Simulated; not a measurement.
# F_O in ZnO (P6_3mc), charge 0

Aim: the structure, spin and electronic states of F_O in ZnO (P6_3mc) with charge 0. The model is a cell of 72 host atoms with 1 O taken out and 1 F put in.

Program: an electronic-structure code. Level of theory: plane-wave PAW DFT, r2SCAN; relaxation and single points of a defect supercell. Results are calculated unless marked as measured.

### 1. The starting structure

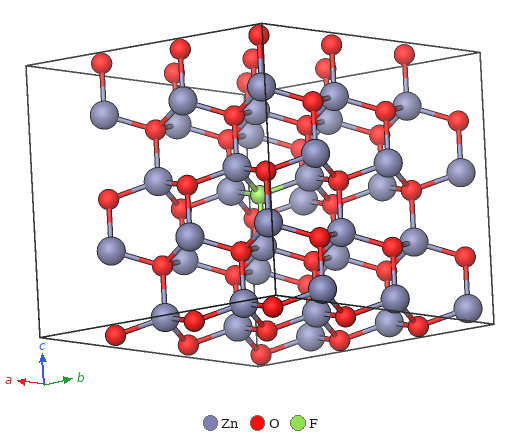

The cell as given, from a free direction (zinc blue, oxygen red, fluorine green). Some periodic images of atoms are drawn too.

The cell holds 72 atoms: 36 Zn, 35 O and 1 F. Cell: a = 9.705 Å, b = 9.705 Å, c = 10.424 Å, α = 90.0°, β = 90.0°, γ = 120.0°. It derives from ZnO (space group P6_3mc). Nearest the centre at fractional (0.556, 0.444, 0.440): F35 at 0.00 Å, Zn30 at 1.97 Å, Zn62 at 1.97 Å, Zn38 at 1.97 Å, Zn33 at 1.98 Å, O32 at 3.21 Å, O28 at 3.21 Å, O64 at 3.21 Å.

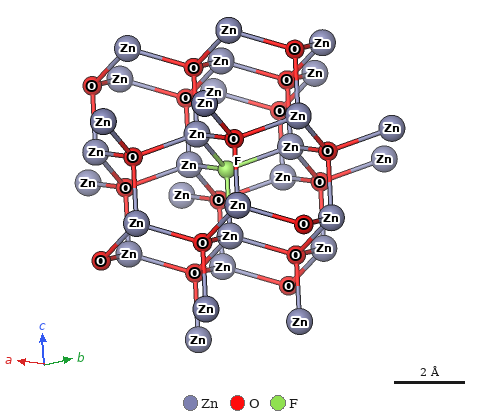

The atoms within 5 Å of the centre.

The host's dielectric constants go in as inputs: (5.30, 5.30, 5.34) for the electrons alone, (10.07, 10.07, 10.93) with the ions, from a response run on this crystal (DFPT, PBEsol) at that run's own cell.

The cell's shortest repeat is 9.7 Å.

The run is spin-polarised, with the moment locked to 1 μB.

### 2. Geometry, r2SCAN

Each atom starts 0.05 Å or so off its site in a random direction: a symmetric start keeps its symmetry, and would miss off-centre moves and Jahn–Teller distortions. Forces are taken at one point at (¼, ¼, ¼). The electron count is odd, so at least one spin is unpaired; this run locks the moment at 1 μB.

Input file q0_M1.relax/input.yaml:

```yaml
crystal:
  lattice:
    - [9.70468648, 0.0, 0.0]
    - [-4.85234324, 8.40450503, 0.0]
    - [0.0, 0.0, 10.424417]
  atoms:
    - { symbol: Zn, position: [0.22222222, 0.11111111, 0.25020876] }
    - { symbol: Zn, position: [0.11111111, 0.22222222, 0.00020876] }
    - { symbol: O, position: [0.22222222, 0.11111111, 0.43994624] }
    - { symbol: O, position: [0.11111111, 0.22222222, 0.18994624] }
    - { symbol: Zn, position: [0.22222222, 0.11111111, 0.75020876] }
    - { symbol: Zn, position: [0.11111111, 0.22222222, 0.50020876] }
    - { symbol: O, position: [0.22222222, 0.11111111, 0.93994624] }
    - { symbol: O, position: [0.11111111, 0.22222222, 0.68994624] }
    - { symbol: Zn, position: [0.22222222, 0.44444444, 0.25020876] }
    - { symbol: Zn, position: [0.11111111, 0.55555556, 0.00020876] }
    - { symbol: O, position: [0.22222222, 0.44444444, 0.43994624] }
    - { symbol: O, position: [0.11111111, 0.55555556, 0.18994624] }
    - { symbol: Zn, position: [0.22222222, 0.44444444, 0.75020876] }
    - { symbol: Zn, position: [0.11111111, 0.55555556, 0.50020876] }
    - { symbol: O, position: [0.22222222, 0.44444444, 0.93994624] }
    - { symbol: O, position: [0.11111111, 0.55555556, 0.68994624] }
    - { symbol: Zn, position: [0.22222222, 0.77777778, 0.25020876] }
    - { symbol: Zn, position: [0.11111111, 0.88888889, 0.00020876] }
    - { symbol: O, position: [0.22222222, 0.77777778, 0.43994624] }
    - { symbol: O, position: [0.11111111, 0.88888889, 0.18994624] }
    - { symbol: Zn, position: [0.22222222, 0.77777778, 0.75020876] }
    - { symbol: Zn, position: [0.11111111, 0.88888889, 0.50020876] }
    - { symbol: O, position: [0.22222222, 0.77777778, 0.93994624] }
    - { symbol: O, position: [0.11111111, 0.88888889, 0.68994624] }
    - { symbol: Zn, position: [0.55555556, 0.11111111, 0.25020876] }
    - { symbol: Zn, position: [0.44444444, 0.22222222, 0.00020876] }
    - { symbol: O, position: [0.55555556, 0.11111111, 0.43994624] }
    - { symbol: O, position: [0.44444444, 0.22222222, 0.18994624] }
    - { symbol: Zn, position: [0.55555556, 0.11111111, 0.75020876] }
    - { symbol: Zn, position: [0.44444444, 0.22222222, 0.50020876] }
    - { symbol: O, position: [0.55555556, 0.11111111, 0.93994624] }
    - { symbol: O, position: [0.44444444, 0.22222222, 0.68994624] }
    - { symbol: Zn, position: [0.55555556, 0.44444444, 0.25020876] }
    - { symbol: Zn, position: [0.44444444, 0.55555556, 0.00020876] }
    - { symbol: F, position: [0.55555556, 0.44444444, 0.43994624] }
    - { symbol: O, position: [0.44444444, 0.55555556, 0.18994624] }
    - { symbol: Zn, position: [0.55555556, 0.44444444, 0.75020876] }
    - { symbol: Zn, position: [0.44444444, 0.55555556, 0.50020876] }
    - { symbol: O, position: [0.55555556, 0.44444444, 0.93994624] }
    - { symbol: O, position: [0.44444444, 0.55555556, 0.68994624] }
    - { symbol: Zn, position: [0.55555556, 0.77777778, 0.25020876] }
    - { symbol: Zn, position: [0.44444444, 0.88888889, 0.00020876] }
    - { symbol: O, position: [0.55555556, 0.77777778, 0.43994624] }
    - { symbol: O, position: [0.44444444, 0.88888889, 0.18994624] }
    - { symbol: Zn, position: [0.55555556, 0.77777778, 0.75020876] }
    - { symbol: Zn, position: [0.44444444, 0.88888889, 0.50020876] }
    - { symbol: O, position: [0.55555556, 0.77777778, 0.93994624] }
    - { symbol: O, position: [0.44444444, 0.88888889, 0.68994624] }
    - { symbol: Zn, position: [0.88888889, 0.11111111, 0.25020876] }
    - { symbol: Zn, position: [0.77777778, 0.22222222, 0.00020876] }
    - { symbol: O, position: [0.88888889, 0.11111111, 0.43994624] }
    - { symbol: O, position: [0.77777778, 0.22222222, 0.18994624] }
    - { symbol: Zn, position: [0.88888889, 0.11111111, 0.75020876] }
    - { symbol: Zn, position: [0.77777778, 0.22222222, 0.50020876] }
    - { symbol: O, position: [0.88888889, 0.11111111, 0.93994624] }
    - { symbol: O, position: [0.77777778, 0.22222222, 0.68994624] }
    - { symbol: Zn, position: [0.88888889, 0.44444444, 0.25020876] }
    - { symbol: Zn, position: [0.77777778, 0.55555556, 0.00020876] }
    - { symbol: O, position: [0.88888889, 0.44444444, 0.43994624] }
    - { symbol: O, position: [0.77777778, 0.55555556, 0.18994624] }
    - { symbol: Zn, position: [0.88888889, 0.44444444, 0.75020876] }
    - { symbol: Zn, position: [0.77777778, 0.55555556, 0.50020876] }
    - { symbol: O, position: [0.88888889, 0.44444444, 0.93994624] }
    - { symbol: O, position: [0.77777778, 0.55555556, 0.68994624] }
    - { symbol: Zn, position: [0.88888889, 0.77777778, 0.25020876] }
    - { symbol: Zn, position: [0.77777778, 0.88888889, 0.00020876] }
    - { symbol: O, position: [0.88888889, 0.77777778, 0.43994624] }
    - { symbol: O, position: [0.77777778, 0.88888889, 0.18994624] }
    - { symbol: Zn, position: [0.88888889, 0.77777778, 0.75020876] }
    - { symbol: Zn, position: [0.77777778, 0.88888889, 0.50020876] }
    - { symbol: O, position: [0.88888889, 0.77777778, 0.93994624] }
    - { symbol: O, position: [0.77777778, 0.88888889, 0.68994624] }
  host:
    repeats: [3, 3, 2]
    atoms:
      - { symbol: Zn, position: [0.66666667, 0.33333333, 0.50041752] }
      - { symbol: Zn, position: [0.33333333, 0.66666667, 0.00041752] }
      - { symbol: O, position: [0.66666667, 0.33333333, 0.87989248] }
      - { symbol: O, position: [0.33333333, 0.66666667, 0.37989248] }
basis:
  ecutwfc: 500
  xc_grid: 2
hamiltonian:
  xc: r2scan
  pseudopotentials: { kind: paw, paw: { folder: soft_1 } }
kpoints:
  mp_grid: { grid: [1, 1, 1], shift: [0.25, 0.25, 0.25] }
magnetization:
  spin_polarized: true
  initial_magnetization: 1
  spin_locking: { lock_magnetization: hard }
scf:
  occupations: { method: fixed }
  max_iter: 60
output:
  forces: true
  charged_corrections:
    epsilon: [5.3, 5.3, 5.34]
    static_epsilon: [10.07, 10.07, 10.93]
    defect_position: [0.555556, 0.444444, 0.439946]
relax:
  f_tol: 0.02
  max_steps: 80
  random_displacement: { amplitude: 0.05, seed: 9249 }
checkpoint:
  write: "../q0_M1.relax.run"
  compress: false
  write_wavefunctions: true
  write_every: 100000
```

Run with:

```
dft run input.yaml --threads 4 --pin off --max-ram 15073MiB --backend cpu --events-out ev --progress --plain --runs-dir out
```

Numbers of over 12 decimals in the logs are rounded to 6 here.

Output:

```text
[... repeated set-up lines and file paths are left out, and long positions are rounded to six places ...]
Warning: This run holds its total moment fixed (magnetization.spin_locking.lock_magnetization: hard) and mixes its density by anderson or broyden (scf.mixing.algorithm, typed or taken by auto). [...]
Engine: dft, aarch64-unknown-linux-gnu
Pseudopotentials: kind: paw
Pseudopotential: Zn, paw, valence charge 12, recommended cutoff 500 eV (meta_gga), soft_1/Zn.paw
Pseudopotential: O, paw, valence charge 6, recommended cutoff 500 eV (meta_gga), soft_1/O.paw
Pseudopotential: F, paw, valence charge 7, recommended cutoff 500 eV (meta_gga), soft_1/F.paw
Functional definition: r2SCAN
  parameter k0 = 0.174
  parameter k1 = 0.065
  parameter a1 = 4.9479
  exchange = r2scan_x(k0 = k0, k1 = k1, a1 = a1)
  correlation = r2scan_c
Crystal: 72 atoms, lattice volume = 850.248 Å³
Basis set: ecut = 500 eV, 21561 PW (Γ), exchange–correlation on 144×144×160 points (8 copies of the dense FFT grid, shifted against one another)
Bands: 397, of which v1, the nominal top of the filled ones, is band 325 counted from 1 (324 counted from 0)
Symmetry: 1 space group operations
k-points: 1
Non-local potential: Zn, projectors of the file, l = 0: 2, l = 1: 2, l = 2: 3, l = 3: 1
Non-local potential: O, projectors of the file, l = 0: 2, l = 1: 2, l = 2: 1
Non-local potential: F, projectors of the file, l = 0: 2, l = 1: 2, l = 2: 1
PAW form: soft (Blöchl's): semilocal exchange-correlation on the pseudo side does not see the compensation charge
PAW frozen core: Zn, regenerated for the run's functional (the file was generated under x = pbe(κ = 0.804, μ = 0.219515), c = pbe(β = 0.066725))
PAW frozen core: O, regenerated for the run's functional (the file was generated under x = pbe(κ = 0.804, μ = 0.219515), c = pbe(β = 0.066725))
PAW frozen core: F, regenerated for the run's functional (the file was generated under x = pbe(κ = 0.804, μ = 0.219515), c = pbe(β = 0.066725))
PAW one-centre angular grid: Zn, 590 points (default); XC on 160 Gauss nodes
PAW one-centre angular grid: O, 302 points (default); XC on 160 Gauss nodes
PAW one-centre angular grid: F, 302 points (default); XC on 160 Gauss nodes
Initial density: superposition of atomic densities (chi_scale 0.1, normalization cell, long waves kept (reshape's long-wave potential 0.36 eV rms))
Starting moments: Σ|m| = 1 μB on 72 of 72 sites
Initial wavefunctions: pseudopotential atomic-orbital guess
Functional: x = r2scan, c = r2scan; τ floored in thin density (d = 2e-4 eV/Å³)
SCF iter   1: F=—  HF=-140484.438446 eV  |F-HF|=—  |Δ(HF+E_count)|=         —  Δρ=7.14e-2 (↑6.88e-2 ↓7.14e-2)  dr2=1.14e2  dr2_τ=6.09e-1  dr2_m=1.71e-2  M=1.000 μB ∫|m|=1.000 μB  β_m=1.20  ethr=3.10e-3  ⟨swp⟩=4.0  Hψ=2902  notcnv=0  defer=140
preconditioner: auto → Resta (q_TF=auto, 2.608 Å⁻¹)  ε∞=5.7  [insulator: Δε(μ)=0.825 eV  Ē_g=14.976 eV  n_scr=242 (ndim 8)  ℏωp=32.4 eV  f_vac=0.000  ε∞_Penn≈5.7]
spin=Collinear: Resta preconditioning applied to the charge; magnetization (m = ρ↑ − ρ↓) channel mixes plain (no charge-response kernel on spin).
SCF iter   2: F=—  HF=-140461.763935 eV  |F-HF|=—  |Δ(HF+E_count)|=    2.27e1  Δρ=3.37e-2 (↑3.37e-2 ↓3.34e-2)  dr2=2.80e1  dr2_τ=1.60e-1  dr2_m=3.81e-3  M=1.000 μB ∫|m|=1.022 μB  β_m=1.20  ethr=3.10e-3  ⟨swp⟩=3.0  Hψ=1533  notcnv=0  defer=140  κ⁻¹=1.0e0(r=1)
SCF iter   3: F=—  HF=-140457.827762 eV  |F-HF|=—  |Δ(HF+E_count)|=    3.94e0  Δρ=1.38e-2 (↑1.36e-2 ↓1.38e-2)  dr2=7.11e0  dr2_τ=3.96e-2  dr2_m=2.36e-3  M=1.000 μB ∫|m|=1.036 μB  β_m=1.20  ethr=3.10e-3  ⟨swp⟩=2.0  Hψ=1452  notcnv=0  defer=138  κ⁻¹=6.6e-2(r=2)
SCF iter   4: F=—  HF=-140456.634548 eV  |F-HF|=—  |Δ(HF+E_count)|=    1.19e0  Δρ=6.23e-3 (↑6.09e-3 ↓6.23e-3)  dr2=1.44e0  dr2_τ=1.17e-2  dr2_m=6.53e-4  M=1.000 μB ∫|m|=1.044 μB  β_m=1.20  ethr=1.10e-3  ⟨swp⟩=3.5  Hψ=1520  notcnv=0  defer=139  κ⁻¹=8.9e-3(r=3)
SCF iter   5: F=—  HF=-140456.814891 eV  |F-HF|=—  |Δ(HF+E_count)|=   1.80e-1  Δρ=4.02e-3 (↑4.02e-3 ↓3.84e-3)  dr2=2.84e-1  dr2_τ=2.02e-3  dr2_m=6.11e-4  M=1.000 μB ∫|m|=1.049 μB  β_m=1.20  ethr=2.21e-4  ⟨swp⟩=3.0  Hψ=1421  notcnv=0  defer=141  κ⁻¹=1.1e-3(r=4)
SCF iter   6: F=—  HF=-140456.952017 eV  |F-HF|=—  |Δ(HF+E_count)|=   1.37e-1  Δρ=1.83e-3 (↑1.75e-3 ↓1.83e-3)  dr2=6.53e-2  dr2_τ=5.37e-4  dr2_m=3.71e-4  M=1.000 μB ∫|m|=1.051 μB  β_m=1.20  ethr=4.38e-5  ⟨swp⟩=3.0  Hψ=1524  notcnv=0  defer=141  κ⁻¹=4.2e-4(r=5)
SCF iter   7: F=—  HF=-140456.921591 eV  |F-HF|=—  |Δ(HF+E_count)|=   3.04e-2  Δρ=6.76e-4 (↑6.64e-4 ↓6.76e-4)  dr2=1.25e-2  dr2_τ=1.38e-4  dr2_m=2.13e-5  M=1.000 μB ∫|m|=1.051 μB  β_m=1.20  ethr=1.01e-5  ⟨swp⟩=3.0  Hψ=1317  notcnv=0  defer=141  κ⁻¹=4.5e-5(r=6)
SCF iter   8: F=—  HF=-140456.918655 eV  |F-HF|=—  |Δ(HF+E_count)|=   2.94e-3  Δρ=4.50e-4 (↑4.50e-4 ↓4.12e-4)  dr2=2.34e-3  dr2_τ=2.19e-5  dr2_m=2.32e-5  M=1.000 μB ∫|m|=1.050 μB  β_m=1.20  ethr=1.93e-6  ⟨swp⟩=2.0  Hψ=1313  notcnv=0  defer=141  κ⁻¹=2.5e-5(r=7)
SCF iter   9: F=—  HF=-140456.926771 eV  |F-HF|=—  |Δ(HF+E_count)|=   8.12e-3  Δρ=3.82e-4 (↑3.75e-4 ↓3.82e-4)  dr2=1.84e-3  dr2_τ=1.40e-5  dr2_m=7.19e-7  M=1.000 μB ∫|m|=1.050 μB  β_m=1.20  ethr=3.61e-7  ⟨swp⟩=2.0  Hψ=1313  notcnv=0  defer=141  κ⁻¹=2.4e-6(r=8)
[...]
relax step   2: F+E_penalty+E_count = -140457.77821190 eV  Δ(F+E_penalty+E_count) = -8.479e-1 eV  max|allowed force component| = 1.224e0 eV/Å  Δτ_max = 0.0612 Å  (7 SCF iters, dr2 threshold 1.00e-4 eV, accepted)
relax step   3: F+E_penalty+E_count = -140458.42392273 eV  Δ(F+E_penalty+E_count) = -6.457e-1 eV  max|allowed force component| = 5.405e-2 eV/Å  Δτ_max = 0.1209 Å  (8 SCF iters, dr2 threshold 9.37e-5 eV, accepted)
relax step   4: F+E_penalty+E_count = -140458.42392939 eV  Δ(F+E_penalty+E_count) = -6.652e-6 eV  max|allowed force component| = 5.427e-2 eV/Å  Δτ_max = 0.0000 Å  (7 SCF iters, accepted)
[...]
relax step   5: F+E_penalty+E_count = -140458.42741410 eV  Δ(F+E_penalty+E_count) = -3.485e-3 eV  max|allowed force component| = 1.631e-2 eV/Å  Δτ_max = 0.0171 Å  (9 SCF iters, accepted)
NSCF: frozen V_eff on 1 k-points
the band table was solved once a step of the walk had ended and its energy, with any forces and stress, was formed, with the checks that follow a solve (3115 applications of the Hamiltonian). They found nothing against the state; [...]
iter 1 solved again at ethr=5.96e-12 eV; its pass at ethr=3.10e-3 eV (dr2=3.87e-8 eV) is discarded
SCF iter   1: F=—  HF=-140458.427414 eV  |F-HF|=—  |Δ(HF+E_count)|=         —  Δρ=1.58e-6 (↑1.49e-6 ↓1.58e-6)  dr2=3.86e-8  dr2_τ=6.74e-10  dr2_m=5.78e-10  M=1.000 μB ∫|m|=1.042 μB  β_m=1.20  ethr=5.96e-12  ⟨swp⟩=2.0  Hψ=2812  notcnv=0
SCF iter   2: F=-140458.427414 eV  HF=-140458.427414 eV  |F-HF|=2.68e-8  |Δ(HF+E_count)|=   2.56e-8  Δρ=1.12e-6 (↑1.12e-6 ↓1.12e-6)  dr2=2.35e-8  dr2_τ=3.42e-10  dr2_m=2.72e-11  M=1.000 μB ∫|m|=1.042 μB  ethr=5.95e-12  ⟨swp⟩=2.0  Hψ=1451  notcnv=0
SCF 6 converged in 2 iterations: F = -140458.427414 eV  dr2 = 2.35e-8
NSCF: frozen V_eff on 1 k-points
the band table was solved once a step of the walk had ended and its energy, with any forces and stress, was formed, with the checks that follow a solve (2246 applications of the Hamiltonian). They found nothing against the state; [...]
SCF converged after 2 iterations
Stability not checked: this state was not tested for a lower state beside it, because the mixer in use, unlike msr1, does not test its closes by its own steps (another_mixer; see scf.mixing.algorithm and scf.lower_state_search)
Magnetization: 1.0000 μB (325.0000 up, 324.0000 down)
Absolute magnetization: 1.0576 μB (∫|ρ↑−ρ↓|, with the PAW one-centre terms)
Spin contamination: 0.0002 ħ² per cell (⟨S²⟩ above its minimum at these occupations)
Per-site moments (μB) at R_I (Å): [(0.00167455, 0.809058), (0.00157885, 0.810619), (0.012322, 0.793716), [... 69 left out ...]
Free energy (F): -140458.427414 eV
Harris-Foulkes:  -140458.427414 eV  (|F-HF|=2.68e-8)
Internal energy: -140458.427414 eV  (E = F + TS)
E sigma→0 (E₀):  -140458.427414 eV
Fermi energy:    9.424524 (↑ 9.424524, ↓ 6.721880) eV
--- Per-component energies (eV) ---
  E_band       = 830.442533
  E_kinetic    = 11374.956840
  E_local      = -80301.782480  (includes V_loc(G=0)·N_el)
  E_nonlocal   = 31845.852384
  E_hartree    = 30289.376097
  E_xc         = -5052.142387
  E_vxc        = -5498.270788  (∫ρ·V_xc dr)
  E_paw        = -75046.617132  (= ΣΔE_a)
  E_vpaw       = -17493.794121  (= ΣTr[D̂ρ^β])
  E_aug_tail   = 0.011643  (compensation charges beyond the density's cutoff)
  E_vtau       = 324.720350  (kinetic-family band-sum trace: ∫τ·v_τ [+ j·A + Jᵃ·Aᵃ] dr)
  E_ewald      = -53560.358841
  E_core_change = -7.723538  (= ΣΔE_core)
  E_smearing   = -0.000000  (= −TS)
  E_closure    = 0.000000  (closes the sum)
  Σ components = -140458.427414   (vs F -140458.427414, Δ=0.00e0)
--- Forces (eV/Å), atoms counted from 1 ---
  atom   1  Zn     0.00147908     0.00233607    -0.00691052
  atom   2  Zn    -0.00227517     0.00321162    -0.00622947
  [... 25 atoms left out ...]
  atom  28  O     -0.00085388    -0.00136807     0.00325488
  [... 1 atom left out ...]
  atom  30  Zn    -0.00160515     0.00407327     0.00279396
  [... 1 atom left out ...]
  atom  32  O     -0.00198968    -0.00056756    -0.00547767
  atom  33  Zn    -0.00737838     0.00513805    -0.01603946
  [... 1 atom left out ...]
  atom  35  F      0.00590164    -0.00279382     0.01081946
  [... 2 atoms left out ...]
  atom  38  Zn    -0.00180439    -0.00393255     0.00603200
  [... 1 atom left out ...]
  atom  40  O     -0.00140155    -0.00198855    -0.00569417
  [... 19 atoms left out ...]
  atom  60  O     -0.00007651     0.00232748     0.00611276
  [... 1 atom left out ...]
  atom  62  Zn    -0.00290107    -0.00448869     0.00146607
  [... 1 atom left out ...]
  atom  64  O     -0.00176659     0.00089606    -0.00567424
  [... 8 atoms left out ...]
  max |Σ_I F_I| component: 2.04e-2 eV/Å
--- Band table (eV) ---
  k-point 0 ↑: bands = ["-18.1585", "-12.1269", "-12.0153", "-12.0057", [... 389 left out ...] "17.7459", "17.7879", "17.8057", "17.8250"]
  k-point 0 ↓: bands = ["-18.1451", "-12.1031", "-11.9913", "-11.9819", [... 389 left out ...] "17.7814", "17.8189", "17.8354", "17.8564"]
--- Relaxed structure (5 steps of the walk, 5 accepted, 0 SCFs on fresh bases) ---
  F+E_penalty+E_count = -140458.42741410 eV   max|allowed force component| = 1.631e-2 eV/Å
  atoms:
    - { symbol: Zn, position: [0.221313, 0.110167, 0.249049] }
    - { symbol: Zn, position: [0.111029, 0.221729, 0.000263] }
    [... 25 atoms left out ...]
    - { symbol: O, position: [0.444517, 0.220935, 0.191226] }
    [... 1 atom left out ...]
    - { symbol: Zn, position: [0.434886, 0.201679, 0.506475] }
    [... 1 atom left out ...]
    - { symbol: O, position: [0.445337, 0.222827, 0.691135] }
    - { symbol: Zn, position: [0.556199, 0.444156, 0.231375] }
    [... 1 atom left out ...]
    - { symbol: F, position: [0.556276, 0.444109, 0.440559] }
    [... 2 atoms left out ...]
    - { symbol: Zn, position: [0.434992, 0.565593, 0.506435] }
    [... 1 atom left out ...]
    - { symbol: O, position: [0.445373, 0.555028, 0.691158] }
    [... 19 atoms left out ...]
    - { symbol: O, position: [0.779423, 0.555894, 0.191246] }
    [... 1 atom left out ...]
    - { symbol: Zn, position: [0.798976, 0.565681, 0.506662] }
    [... 1 atom left out ...]
    - { symbol: O, position: [0.777550, 0.554988, 0.691313] }
    [... 8 atoms left out ...]
```

Elapsed: 7.1 min, on 4 threads of Arm Neoverse V2, shared host; peak memory 5.1 GiB; 28 min of CPU time.

(Continued in part 2 of 2.)

[Logs are printed without paths, hosts, clocks, repeated set-up lines and the standing remarks that a program may print on its own settings, such as how far it seeks lower states.]

[Hosts, paths, dates, database ids (printed as entryN), source tags and the programs' standing remarks are cut or masked in the printed files.]

[A defect's name tells the site on which it was built; relaxed atoms can leave that site.]

[For some hosts the program warned that the k-mesh of the response run may be too coarse for force constants and the static dielectric constant; such warnings are not shown here.]
